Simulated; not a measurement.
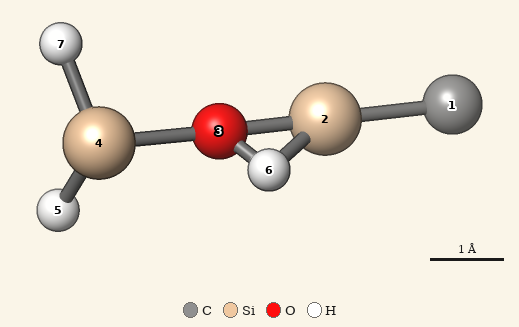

**Figure 1.** The starting structure (ball-and-stick view, seen at a tilt; atoms are numbered from 1 in the order of the input).

# Geometry relaxation, with input and output: CH$_{3}$OSi$_{2}$ (charge +1) (part 1 of 2)

System: CH$_{3}$OSi$_{2}$, charge +1.
Method: RKS PBE-D4/def2-SVP.

Figures and captions count atoms from 1; the log counts them from 0 in places.

Input file
```yaml
crystal:
  periodic: [false, false, false]
  atoms:
    - {symbol: C, position_ang: [0.069107, -3.444350, 1.680354]}
    - {symbol: Si, position_ang: [0.030688, -1.775935, 0.873492]}
    - {symbol: O, position_ang: [-0.005227, -0.393244, 0.200130]}
    - {symbol: Si, position_ang: [-0.019128, 1.172862, -0.575879]}
    - {symbol: H, position_ang: [-1.221032, 1.116980, -1.424619]}
    - {symbol: H, position_ang: [-0.367476, -0.484170, 1.095344]}
    - {symbol: H, position_ang: [1.254850, 1.215863, -1.311597]}
basis:
  gaussian: {orbitals: def2-SVP}
total_charge: 1
hamiltonian: {xc: pbe, dispersion: d4}
relax: {f_tol: 0.03, max_steps: 250}
```

Run on 2 threads of Arm Neoverse V2, 23 GiB of memory available, shared host.

Launched with:
```bash
dft run in.yaml --threads 2 --pin off --events-out ev --progress --plain --max-ram 4352MiB
```

Output
```
Functional definition: PBE
  name "PBE"
  cite "Perdew, Burke & Ernzerhof, Phys. Rev. Lett. 77, 3865 (1996) doi:10.1103/PhysRevLett.77.3865"
  parent pbe
  parameter kappa = 0.804
  parameter beta = 0.06672455060314922
  exchange = pbe_x(kappa = kappa, mu = beta*pi^2/3)
  correlation = pbe_c(beta = beta)
867 factors; their error is unknown
mean field evaluation 1: about -18827.2489 eV, gradient 9.2e1 eV
mean field evaluation 2: about -18605.4485 eV, gradient 2.1e2 eV
mean field evaluation 4: about -18811.7026 eV, gradient 7.9e1 eV
mean field evaluation 8: about -18850.1060 eV, gradient 7.4e-1 eV
mean field evaluation 16: about -18845.2020 eV, gradient 2.4e1 eV
mean field evaluation 32: about -18849.9471 eV, gradient 1.2e0 eV
mean field -18850.05086698 eV, -692.7265923383 hartree, gradient 1.7e-5 eV, S^2 0.000000; 4 other end points of the search recorded, 0 dependent functions left out
the calculation of the forces begins
reference -18850.05089858 eV, -692.7265934995 hartree; 22, 22 occupied and 57, 57 virtual orbitals, 867 factors
relax step   1: F+E_penalty+E_count = -18850.19911635 eV  Δ(F+E_penalty+E_count) = +0.000e0 eV  max|allowed force component| = 1.431e1 eV/Å  Δτ_max = 0.0000 Å  (203 SCF iters, accepted)
these checks for a lower state are left out or cut short: starts, cluster_reference, orbital_swaps, neighbouring_geometries, increment
867 factors; their error is unknown
mean field -18851.66229820 eV, -692.7858113431 hartree, gradient 1.2e-5 eV, S^2 0.000000; 0 other end points of the search recorded, 0 dependent functions left out
[... from here on the field's lines of each further geometry are left out, up to the last ...]
relax step   2: F+E_penalty+E_count = -18851.80811397 eV  Δ(F+E_penalty+E_count) = -1.609e0 eV  max|allowed force component| = 7.446e0 eV/Å  Δτ_max = 0.1951 Å  (44 SCF iters, accepted)
relax step   3: F+E_penalty+E_count = -18852.50380512 eV  Δ(F+E_penalty+E_count) = -6.957e-1 eV  max|allowed force component| = 2.552e0 eV/Å  Δτ_max = 0.1943 Å  (44 SCF iters, accepted)
relax step   4: F+E_penalty+E_count = -18852.77546913 eV  Δ(F+E_penalty+E_count) = -2.717e-1 eV  max|allowed force component| = 1.740e0 eV/Å  Δτ_max = 0.2000 Å  (43 SCF iters, accepted)
relax step   5: F+E_penalty+E_count = -18853.22548976 eV  Δ(F+E_penalty+E_count) = -4.500e-1 eV  max|allowed force component| = 1.975e0 eV/Å  Δτ_max = 0.1951 Å  (45 SCF iters, accepted)
relax step   6: F+E_penalty+E_count = -18853.68747589 eV  Δ(F+E_penalty+E_count) = -4.620e-1 eV  max|allowed force component| = 4.281e-1 eV/Å  Δτ_max = 0.2000 Å  (54 SCF iters, accepted)
relax step   7: F+E_penalty+E_count = -18853.78513699 eV  Δ(F+E_penalty+E_count) = -9.766e-2 eV  max|allowed force component| = 5.294e-1 eV/Å  Δτ_max = 0.1963 Å  (50 SCF iters, accepted)
relax step   8: F+E_penalty+E_count = -18853.78852299 eV  Δ(F+E_penalty+E_count) = -3.386e-3 eV  max|allowed force component| = 1.315e0 eV/Å  Δτ_max = 0.1945 Å  (46 SCF iters, accepted)
relax step   9: F+E_penalty+E_count = -18853.88020204 eV  Δ(F+E_penalty+E_count) = -9.168e-2 eV  max|allowed force component| = 6.110e-1 eV/Å  Δτ_max = 0.1899 Å  (45 SCF iters, accepted)
relax step  10: F+E_penalty+E_count = -18853.94395722 eV  Δ(F+E_penalty+E_count) = -6.376e-2 eV  max|allowed force component| = 4.624e-1 eV/Å  Δτ_max = 0.1940 Å  (44 SCF iters, accepted)
relax step  11: F+E_penalty+E_count = -18853.98388549 eV  Δ(F+E_penalty+E_count) = -3.993e-2 eV  max|allowed force component| = 4.484e-1 eV/Å  Δτ_max = 0.1941 Å  (43 SCF iters, accepted)
relax step  12: F+E_penalty+E_count = -18853.99908328 eV  Δ(F+E_penalty+E_count) = -1.520e-2 eV  max|allowed force component| = 3.600e-1 eV/Å  Δτ_max = 0.1781 Å  (45 SCF iters, accepted)
relax step  13: F+E_penalty+E_count = -18854.01113234 eV  Δ(F+E_penalty+E_count) = -1.205e-2 eV  max|allowed force component| = 1.915e-1 eV/Å  Δτ_max = 0.0402 Å  (38 SCF iters, accepted)
relax step  14: F+E_penalty+E_count = -18854.02424732 eV  Δ(F+E_penalty+E_count) = -1.311e-2 eV  max|allowed force component| = 2.352e-1 eV/Å  Δτ_max = 0.1145 Å  (37 SCF iters, accepted)
relax step  15: F+E_penalty+E_count = -18854.05093510 eV  Δ(F+E_penalty+E_count) = -2.669e-2 eV  max|allowed force component| = 6.196e-1 eV/Å  Δτ_max = 0.1970 Å  (42 SCF iters, accepted)
relax step  16: F+E_penalty+E_count = -18854.11506255 eV  Δ(F+E_penalty+E_count) = -6.413e-2 eV  max|allowed force component| = 6.057e-1 eV/Å  Δτ_max = 0.1705 Å  (41 SCF iters, accepted)
relax step  17: F+E_penalty+E_count = -18854.21515970 eV  Δ(F+E_penalty+E_count) = -1.001e-1 eV  max|allowed force component| = 5.238e-1 eV/Å  Δτ_max = 0.1912 Å  (40 SCF iters, accepted)
relax step  18: F+E_penalty+E_count = -18854.31500117 eV  Δ(F+E_penalty+E_count) = -9.984e-2 eV  max|allowed force component| = 3.355e-1 eV/Å  Δτ_max = 0.1947 Å  (34 SCF iters, accepted)
relax step  19: F+E_penalty+E_count = -18854.44402023 eV  Δ(F+E_penalty+E_count) = -1.290e-1 eV  max|allowed force component| = 5.017e-1 eV/Å  Δτ_max = 0.1959 Å  (40 SCF iters, accepted)
relax step  20: F+E_penalty+E_count = -18854.61068063 eV  Δ(F+E_penalty+E_count) = -1.667e-1 eV  max|allowed force component| = 7.032e-1 eV/Å  Δτ_max = 0.1903 Å  (39 SCF iters, accepted)
relax step  21: F+E_penalty+E_count = -18854.85098712 eV  Δ(F+E_penalty+E_count) = -2.403e-1 eV  max|allowed force component| = 1.022e0 eV/Å  Δτ_max = 0.1949 Å  (38 SCF iters, accepted)
relax step  22: F+E_penalty+E_count = -18855.15896628 eV  Δ(F+E_penalty+E_count) = -3.080e-1 eV  max|allowed force component| = 1.292e0 eV/Å  Δτ_max = 0.1948 Å  (37 SCF iters, accepted)
relax step  23: F+E_penalty+E_count = -18855.48815532 eV  Δ(F+E_penalty+E_count) = -3.292e-1 eV  max|allowed force component| = 1.280e0 eV/Å  Δτ_max = 0.1948 Å  (38 SCF iters, accepted)
relax step  24: F+E_penalty+E_count = -18855.83466400 eV  Δ(F+E_penalty+E_count) = -3.465e-1 eV  max|allowed force component| = 8.507e-1 eV/Å  Δτ_max = 0.1963 Å  (38 SCF iters, accepted)
relax step  25: F+E_penalty+E_count = -18856.26417551 eV  Δ(F+E_penalty+E_count) = -4.295e-1 eV  max|allowed force component| = 1.318e0 eV/Å  Δτ_max = 0.1952 Å  (37 SCF iters, accepted)
relax step  26: F+E_penalty+E_count = -18856.84946300 eV  Δ(F+E_penalty+E_count) = -5.853e-1 eV  max|allowed force component| = 1.798e0 eV/Å  Δτ_max = 0.1923 Å  (36 SCF iters, accepted)
relax step  27: F+E_penalty+E_count = -18857.28500178 eV  Δ(F+E_penalty+E_count) = -4.355e-1 eV  max|allowed force component| = 1.989e0 eV/Å  Δτ_max = 0.1957 Å  (37 SCF iters, accepted)
relax step  28: F+E_penalty+E_count = -18857.68963363 eV  Δ(F+E_penalty+E_count) = -4.046e-1 eV  max|allowed force component| = 1.500e0 eV/Å  Δτ_max = 0.1948 Å  (36 SCF iters, accepted)
relax step  29: F+E_penalty+E_count = -18858.09549944 eV  Δ(F+E_penalty+E_count) = -4.059e-1 eV  max|allowed force component| = 1.686e0 eV/Å  Δτ_max = 0.1953 Å  (36 SCF iters, accepted)
relax step  30: F+E_penalty+E_count = -18858.52090559 eV  Δ(F+E_penalty+E_count) = -4.254e-1 eV  max|allowed force component| = 1.745e0 eV/Å  Δτ_max = 0.1951 Å  (33 SCF iters, accepted)
relax step  31: F+E_penalty+E_count = -18858.84466037 eV  Δ(F+E_penalty+E_count) = -3.238e-1 eV  max|allowed force component| = 1.447e0 eV/Å  Δτ_max = 0.1954 Å  (36 SCF iters, accepted)
relax step  32: F+E_penalty+E_count = -18858.91184707 eV  Δ(F+E_penalty+E_count) = -6.719e-2 eV  max|allowed force component| = 2.225e0 eV/Å  Δτ_max = 0.1998 Å  (35 SCF iters, accepted)
relax step  33: F+E_penalty+E_count = -18859.10822745 eV  Δ(F+E_penalty+E_count) = -1.964e-1 eV  max|allowed force component| = 7.143e-1 eV/Å  Δτ_max = 0.1963 Å  (29 SCF iters, accepted)
relax step  34: F+E_penalty+E_count = -18859.09381120 eV  Δ(F+E_penalty+E_count) = +1.442e-2 eV  max|allowed force component| = 1.797e0 eV/Å  Δτ_max = 0.0672 Å  (29 SCF iters, rejected (line search))
relax step  35: F+E_penalty+E_count = -18859.14154118 eV  Δ(F+E_penalty+E_count) = -3.331e-2 eV  max|allowed force component| = 1.297e-1 eV/Å  Δτ_max = 0.0333 Å  (30 SCF iters, accepted)
relax step  36: F+E_penalty+E_count = -18859.14480470 eV  Δ(F+E_penalty+E_count) = -3.264e-3 eV  max|allowed force component| = 5.728e-2 eV/Å  Δτ_max = 0.0152 Å  (30 SCF iters, accepted)
the calculation of the forces begins
reference -18858.97058839 eV, -693.0543860540 hartree; 22, 22 occupied and 57, 57 virtual orbitals, 867 factors
relax step  37: F+E_penalty+E_count = -18859.14594167 eV  Δ(F+E_penalty+E_count) = -1.137e-3 eV  max|allowed force component| = 1.451e-2 eV/Å  Δτ_max = 0.0222 Å  (30 SCF iters, accepted)
867 factors; their error is unknown
mean field evaluation 352: about -18858.9706 eV, gradient 1.4e-2 eV
```

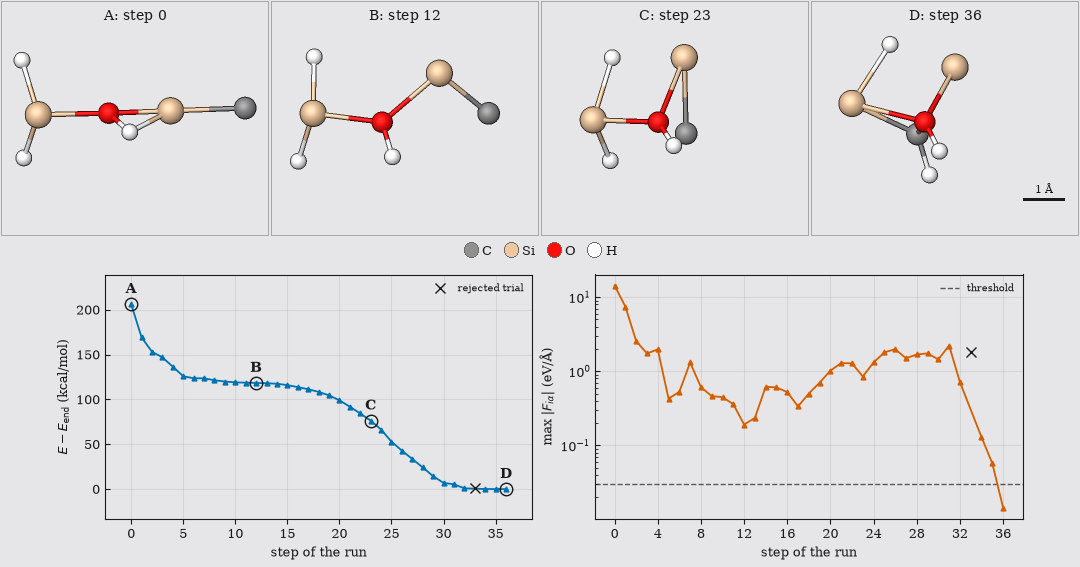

**Figure 2.** Frames of the relaxation (ball-and-stick view, seen on its broad side) above the curves, on which the letters mark them (the first geometry is step 0 here and step 1 in the log).

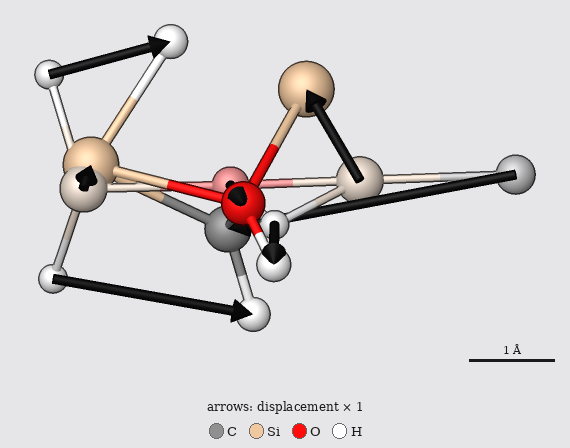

**Figure 3.** Start (faint) and end (solid) with the displacements as black arrows, at true length (ball-and-stick view, seen on its broad side). The two geometries are laid on each other by the best rigid fit. The energy falls by 206.3 kcal/mol in 36 geometry steps. The largest force component goes from 14 to 0.015 eV/Å. The line search rejected the trial step at point 33 (counted from 0) and went back. C1 moves most after the best rigid fit: 3.52 Å. By element the largest moves are C 3.52 Å, H 2.42 Å, Si 1.35 Å, O 0.81 Å. Among the contacts that change: C1–H5 5.667 → 1.101 Å, C1–Si4 5.140 → 1.911 Å, C1–O3 3.392 → 1.582 Å, Si2–H6 1.370 → 2.861 Å. New bonds form: C1–H5 (5.67 → 1.10 Å), C1–O3 (3.39 → 1.58 Å), C1–Si4 (5.14 → 1.91 Å). Bonds break: Si2–H6 (1.37 → 2.86 Å), Si4–H5 (1.47 → 2.79 Å). Among the angles that change: C1–Si2–O3 179.8° → 46.7°, Si2–O3–Si4 179.0° → 83.6°, Si2–O3–H6 61.3° → 136.6°. (Atoms are counted from 1 in the order of the input.)

```
mean field -18858.97055675 eV, -693.0543848911 hartree, gradient 7.7e-6 eV, S^2 0.000000; 1 other end points of the search recorded, 0 dependent functions left out
the calculation of the forces begins
reference -18858.97058839 eV, -693.0543860540 hartree; 22, 22 occupied and 57, 57 virtual orbitals, 867 factors
Total energy: -18859.14597332 eV, -693.0608313312 hartree
Atom 0 at    -0.441034    -0.810301    -0.516157 Å, force    -0.009055     0.000208     0.009657 eV/Å
Atom 1 at     1.221943    -1.333284     0.265750 Å, force     0.006552     0.005117    -0.006127 eV/Å
Atom 2 at    -0.337467    -0.149463     0.916947 Å, force     0.014506     0.009688     0.008734 eV/Å
Atom 3 at     0.147793     0.994570    -0.731398 Å, force     0.008492    -0.000615    -0.001050 eV/Å
Atom 4 at    -1.391064    -1.331134    -0.710586 Å, force    -0.010260    -0.009534    -0.007684 eV/Å
Atom 5 at    -1.113656    -0.253368     1.516921 Å, force    -0.011496    -0.004986    -0.004732 eV/Å
Atom 6 at     1.655266     0.290986    -0.204252 Å, force     0.001260     0.000122     0.001202 eV/Å
Dipole moment:    -0.326377    -0.113617     0.086933 e Å
```

Trajectory as extended XYZ (Å, eV, eV/Å), 37 frames, from step=1 to step=37
```
7
Properties=species:S:1:pos:R:3:forces:R:3 step=1 energy=-18850.19912
C     0.0691   -3.4444    1.6804   -0.0782   1.6625  -0.7679
Si    0.0307   -1.7759    0.8735    2.3673 -14.3143   2.9578
O    -0.0052   -0.3932    0.2001    1.4012   5.6769  -6.6817
Si   -0.0191    1.1729   -0.5759    0.1682   1.6448  -0.6789
H    -1.2210    1.1170   -1.4246   -0.5641  -0.0111  -0.0366
H    -0.3675   -0.4842    1.0953   -3.8170   5.4029   5.3058
H     1.2549    1.2159   -1.3116    0.5227  -0.0617  -0.0985
7
Properties=species:S:1:pos:R:3:forces:R:3 step=2 energy=-18851.80811
C     0.1232   -3.4587    1.6944   -0.1008   0.9310  -0.4050
Si    0.0790   -1.8386    0.9057    1.8794  -7.4462   1.8073
O     0.0217   -0.3813    0.1970    0.2540   3.3475  -2.4070
Si    0.0271    1.1988   -0.6261    0.1202   0.5511  -0.4101
H    -1.2791    1.1737   -1.3615   -0.0326   0.0743   0.0703
H    -0.5617   -0.4772    1.0782   -2.2031   2.5629   1.4084
H     1.3316    1.1913   -1.3504    0.0829  -0.0205  -0.0641
7
Properties=species:S:1:pos:R:3:forces:R:3 step=3 energy=-18852.50381
C     0.1564   -3.4803    1.7042   -0.1219   0.0356   0.0323
Si    0.1502   -1.8994    0.9470    1.0986  -2.5519   0.6850
O     0.0571   -0.3570    0.2146   -1.1865   1.8102  -0.0241
Si    0.0667    1.2280   -0.6494    0.0075  -0.2606  -0.1995
H    -1.2991    1.2222   -1.3151    0.2792   0.1253   0.1509
H    -0.7526   -0.4746    1.0426    0.0096   0.7970  -0.6234
H     1.3632    1.1693   -1.4068   -0.0864   0.0444  -0.0212
7
Properties=species:S:1:pos:R:3:forces:R:3 step=4 energy=-18852.77547
C     0.2248   -3.4803    1.7773   -0.1359   0.0485   0.0011
Si    0.2290   -1.9194    0.9963    1.1082  -1.7403   0.5521
O    -0.0164   -0.3757    0.1931   -1.6659   0.9799   0.5589
Si    0.1026    1.2014   -0.6493   -0.0567  -0.0359  -0.1484
H    -1.2749    1.3862   -1.2477    0.2384   0.0337   0.0988
H    -0.8941   -0.5432    0.9191    0.5971   0.7574  -1.0741
H     1.3709    1.1391   -1.4516   -0.0851  -0.0433   0.0115
7
Properties=species:S:1:pos:R:3:forces:R:3 step=5 energy=-18853.22549
C     0.2726   -3.5053    1.8218   -0.1354   0.1346  -0.0871
Si    0.3644   -1.9471    1.0562    0.9418  -0.7778   0.1994
O    -0.1182   -0.3586    0.2068   -1.9751  -0.4612   1.3310
Si    0.1283    1.1894   -0.6433   -0.3471   0.1557  -0.0948
H    -1.2418    1.5140   -1.1947    0.2502   0.0112   0.0468
H    -1.0270   -0.5641    0.7778    1.3107   1.0730  -1.4355
H     1.3636    1.0797   -1.4874   -0.0451  -0.1356   0.0402
7
Properties=species:S:1:pos:R:3:forces:R:3 step=6 energy=-18853.68748
C     0.3300   -3.5673    1.7861   -0.0955   0.1499  -0.1253
Si    0.5559   -2.0001    1.0787    0.2841   0.1115  -0.0994
O    -0.2355   -0.3233    0.2812    0.1864  -0.1549   0.1086
Si    0.0863    1.1849   -0.6370   -0.0809  -0.4281   0.1778
H    -1.2147    1.5961   -1.2616    0.0256  -0.0061  -0.0162
H    -1.1224   -0.4116    0.7066   -0.2628   0.3432  -0.1017
H     1.3422    0.9294   -1.4168   -0.0569  -0.0155   0.0562
7
Properties=species:S:1:pos:R:3:forces:R:3 step=7 energy=-18853.78514
C     0.3214   -3.5505    1.5908   -0.0491   0.5294  -0.2328
Si    0.6317   -1.8980    1.1041    0.2118  -0.3858   0.1273
O    -0.2710   -0.2943    0.3712    0.1316  -0.3375   0.1183
Si    0.0603    1.1138   -0.6390    0.0720   0.2170  -0.1704
H    -1.2074    1.4888   -1.3532    0.0441  -0.0696   0.0136
H    -1.1557   -0.3036    0.8012   -0.3209   0.1102   0.0721
H     1.3625    0.8518   -1.3377   -0.0895  -0.0637   0.0719
7
Properties=species:S:1:pos:R:3:forces:R:3 step=8 energy=-18853.78852
C     0.3129   -3.4745    1.4748   -0.0013   0.4034  -0.1553
Si    0.7898   -1.8152    1.1814   -0.2331  -0.1147   0.0065
O    -0.3320   -0.2964    0.4163   -0.8263  -0.3839   0.5240
Si    0.0867    1.0571   -0.6222   -0.7035   0.3346  -0.2534
H    -1.1884    1.5035   -1.3356    0.4185  -0.1777   0.1581
H    -1.2996   -0.3305    0.7503    1.3148   0.0640  -0.3795
H     1.3725    0.7640   -1.3277    0.0309  -0.1257   0.0996
7
Properties=species:S:1:pos:R:3:forces:R:3 step=9 energy=-18853.88020
C     0.2523   -3.4359    1.3268    0.0008   0.4365  -0.1205
Si    0.7960   -1.7786    1.1500   -0.1575  -0.1111   0.0077
O    -0.3052   -0.2449    0.4922   -0.3642  -0.4393   0.3871
Si    0.0588    1.0687   -0.6221   -0.2918   0.1943  -0.2081
H    -1.1894    1.3357   -1.4245    0.1088  -0.0281   0.0484
H    -1.2331   -0.2555    0.8760    0.6110   0.0072  -0.1747
H     1.3624    0.7186   -1.2612    0.0929  -0.0595   0.0602
7
Properties=species:S:1:pos:R:3:forces:R:3 step=10 energy=-18853.94396
C     0.1445   -3.3323    1.2032    0.0680   0.4624  -0.0715
Si    0.8551   -1.7184    1.1466   -0.1182  -0.2562   0.0020
O    -0.2750   -0.2552    0.5401    0.2159  -0.1381  -0.1901
Si    0.0221    1.0405   -0.6448    0.1373   0.0620   0.0197
H    -1.2190    1.2544   -1.4710    0.0789  -0.1335   0.0152
H    -1.1639   -0.2600    0.9593   -0.2120  -0.0191   0.1877
H     1.3782    0.6792   -1.1962   -0.1699   0.0225   0.0370
```

The run behind this (7 atoms in its input) took 54 s of wall time on 2 threads of Arm Neoverse V2. The machine was shared, so the time is rough. The program was a development build.
